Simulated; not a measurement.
# Neighbours in La₃InN, shell by shell

La₃InN (space group Pm3̄m, No. 221), a = 5.065 Å. This is the relaxed structure, by PBEsol.

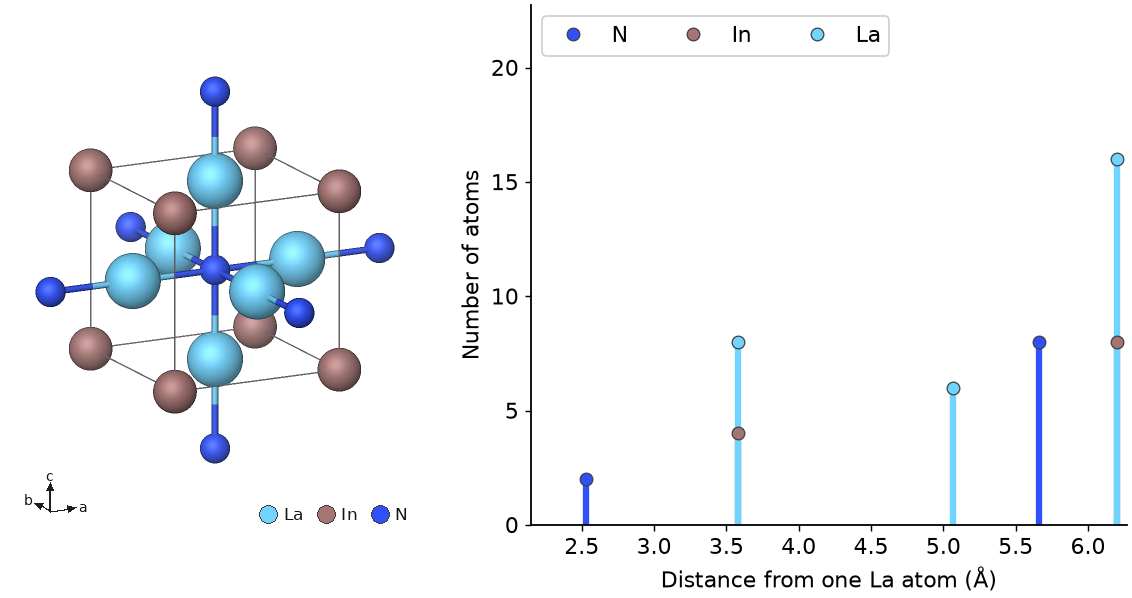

Counting outward from one La, the atoms come in shells: 2 N at 2.53 Å, 4 In at 3.58 Å, 8 La at 3.58 Å and 6 La at 5.06 Å. These are the distances at which a pair distribution function of the crystal peaks. The nearest other La atoms lie 3.58 Å away, 1.41 times as far as the first shell.

| distance (Å) | element | atoms |
| --- | --- | --- |
| 2.532 | N | 2 |
| 3.581 | In | 4 |
| 3.581 | La | 8 |
| 5.065 | La | 6 |
| 5.663 | N | 8 |
| 6.203 | In | 8 |
| 6.203 | La | 16 |

Cost of the run (cell relaxation, PBEsol, La3InN, 5 atoms, k-mesh 8×8×8, cutoff 420 eV): 8 s of wall time on 4 threads of Intel Xeon Platinum 8581C at 2.10GHz (Emerald Rapids), shared host.
